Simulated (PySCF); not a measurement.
# U-wB97X-V/STO-6G run of CaCl (calcium monochloride)

Aim: the energy change on altering one bond length of CaCl (calcium monochloride) at U-wB97X-V/STO-6G, from 2 runs. The job is set up through a Python script.

The calculation is run with PySCF 2.14.0.

### Step 1. Starting point

CaCl: 2 atoms, total charge 0, spin state doublet. As SMILES, `[Cl][Ca]`. The shape comes from GFN2-xTB, which is rough for such elements, and wasn't checked as a minimum.

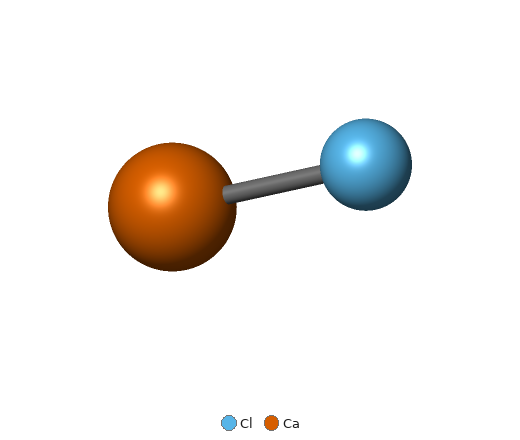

Viewed from a chosen angle; chlorine blue, calcium orange.

### Step 2. The energy at U-wB97X-V/STO-6G

Contents of calc.py:

```python
from pyscf import gto, dft

mol = gto.M(
    atom=[
    ('Cl', (0.000000, 0.000000, 0.000000)),
    ('Ca', (0.000000, 0.000000, 2.364380)),
],
    spin=1,
    max_memory=1860,
    basis='sto-6g',
    verbose=3,
)

calc0 = dft.UKS(mol, xc='wb97x-v')
calc0.conv_tol = 1e-10
calc0.grids.level = 5
calc0.nlcgrids.level = 1
calc0.kernel()
if not calc0.converged:
    calc0 = calc0.newton().run(calc0.mo_coeff, calc0.mo_occ)

etot = calc0.e_tot
print('E = %.10f Eh' % etot)
```

Launch:

```bash
OMP_NUM_THREADS=1 python calc.py
```

Log:

```text
WARN: HOMO -0.156479564884841 >= LUMO -0.156479564884842

converged SCF energy = -1133.85962111769  <S^2> = 0.75121  2S+1 = 2.0012096
E = -1133.8596211177 Eh
```

Run time: 12 s. Hardware: 1 thread of Arm Neoverse V2, shared host; peak memory 0.19 GiB.

### Step 3. The distorted shape, same level

Contents of calc.py:

```python
from pyscf import gto, dft

mol = gto.M(
    atom='''
Cl       0.000000       0.000000      -1.182220
Ca       0.000000       0.000000       2.364380
''',
    charge=0,
    spin=1,
    verbose=4,
    max_memory=1860,
    basis='sto-6g',
)

ks = dft.UKS(mol, xc='wb97x-v')
ks.nlcgrids.level = 1
ks.grids.level = 5
ks.conv_tol = 1e-10
ks.kernel()
if not ks.converged:
    ks = ks.newton().run(ks.mo_coeff, ks.mo_occ)

energy = ks.e_tot
print('E = %.10f Eh' % energy)
```

Launch:

```bash
OMP_NUM_THREADS=1 python calc.py
```

Log:

```text
PySCF version 2.14.0

[INPUT] num. atoms = 2
[INPUT] num. electrons = 37
[INPUT] charge = 0
[INPUT] spin (= nelec alpha-beta = 2S) = 1
[INPUT] symmetry False subgroup None
[INPUT] Mole.unit = angstrom
[INPUT] Symbol           X                Y                Z      unit          X                Y                Z       unit  Magmom
[INPUT]  1 Cl     0.000000000000   0.000000000000  -1.182220000000 AA    0.000000000000   0.000000000000  -2.234072018983 Bohr   0.0
[INPUT]  2 Ca     0.000000000000   0.000000000000   2.364380000000 AA    0.000000000000   0.000000000000   4.468030654399 Bohr   0.0

nuclear repulsion = 50.7303478578921
number of shells = 12
number of NR pGTOs = 132
number of NR cGTOs = 22
basis = sto-6g
ecp = {}

******** <class 'pyscf.dft.uks.UKS'> ********
method = UKS
initial guess = minao
damping factor = 0
level_shift factor = 0
DIIS = <class 'pyscf.scf.diis.CDIIS'>
diis_start_cycle = 1
diis_space = 8
diis_damp = 0
SCF conv_tol = 1e-10
SCF conv_tol_grad = None
SCF max_cycles = 50
direct_scf = True
direct_scf_tol = 1e-13
number electrons alpha = 19  beta = 18
XC library pyscf.dft.libxc version 7.0.0
    S. Lehtola, C. Steigemann, M. J.T. Oliveira, and M. A.L. Marques.,  SoftwareX 7, 1–5 (2018)
XC functionals = wb97x-v
    N. Mardirossian and M. Head-Gordon.,  Phys. Chem. Chem. Phys. 16, 9904-9924 (2014)
radial grids:
    Treutler-Ahlrichs [JCP 102, 346 (1995); DOI:10.1063/1.469408] (M4) radial grids

becke partition: Becke, JCP 88, 2547 (1988); DOI:10.1063/1.454033
pruning grids: <function nwchem_prune>
grids dens level: 5
symmetrized grids: False
atomic radii adjust function: <function treutler_atomic_radii_adjust>
** Following is NLC and NLC Grids **
NLC functional = wb97x-v
radial grids:
    Treutler-Ahlrichs [JCP 102, 346 (1995); DOI:10.1063/1.469408] (M4) radial grids

becke partition: Becke, JCP 88, 2547 (1988); DOI:10.1063/1.454033
pruning grids: <function nwchem_prune>
grids dens level: 1
symmetrized grids: False
atomic radii adjust function: <function treutler_atomic_radii_adjust>
small_rho_cutoff = 0
Set gradient conv threshold to 1e-05
tot grids = 87784
tot grids = 13648
init E= -1133.01408858981
[... the frontier-level lines of each cycle are left out ...]


cycle= 1 E= -1133.7354476556  delta_E= -0.721  |g|= 0.107  |ddm|= 1.35
cycle= 2 E= -1133.79152895044  delta_E= -0.0561  |g|= 0.0615  |ddm|= 1.04
cycle= 3 E= -1133.79897785553  delta_E= -0.00745  |g|= 0.0194  |ddm|= 0.224
cycle= 4 E= -1133.8011437255  delta_E= -0.00217  |g|= 0.00719  |ddm|= 0.171
cycle= 5 E= -1133.80145378628  delta_E= -0.00031  |g|= 0.00295  |ddm|= 0.0628
cycle= 6 E= -1133.80151542339  delta_E= -6.16e-05  |g|= 0.00184  |ddm|= 0.0265
cycle= 7 E= -1133.80155149846  delta_E= -3.61e-05  |g|= 0.000466  |ddm|= 0.0318
cycle= 8 E= -1133.80155375414  delta_E= -2.26e-06  |g|= 7.02e-05  |ddm|= 0.00895
cycle= 9 E= -1133.80155378376  delta_E= -2.96e-08  |g|= 1.09e-05  |ddm|= 0.000787
cycle= 10 E= -1133.80155378494  delta_E= -1.18e-09  |g|= 1.44e-06  |ddm|= 0.000214
cycle= 11 E= -1133.80155378494  delta_E= -7.28e-12  |g|= 2.93e-07  |ddm|= 1.1e-05
Extra cycle  E= -1133.80155378494  delta_E= -4.55e-13  |g|= 9.47e-08  |ddm|= 1.2e-06
converged SCF energy = -1133.80155378494  <S^2> = 0.78383878  2S+1 = 2.0335573
E = -1133.8015537849 Eh
```

Wall time 12 s (1 thread of Arm Neoverse V2, shared host); peak memory 0.19 GiB.

### Step 4. Summary of results

At U-wB97X-V/STO-6G:

```
                                                           quantity           value
                                          first shape: total energy  -1133.85962 Eh
                                         first shape: dipole moment          4.42 D
                    first shape: HOMO energy (highest over α and β)        -4.99 eV
                     first shape: LUMO energy (lowest over α and β)         1.28 eV
                                                  first shape: ⟨S²⟩           0.751
                                      distorted shape: total energy  -1133.80155 Eh
                                     distorted shape: dipole moment          7.38 D
                distorted shape: HOMO energy (highest over α and β)        -5.70 eV
                 distorted shape: LUMO energy (lowest over α and β)        -0.07 eV
                                              distorted shape: ⟨S²⟩           0.784
energy change with the Cl1–Ca2 bond stretched from 2.364 to 3.547 Å        1.580 eV
```

**Reading.** With the Cl1–Ca2 bond stretched from 2.364 to 3.547 Å the energy rises by 1.58 eV (152 kJ/mol). The first shape isn't relaxed at this level, so the change isn't measured from a minimum.
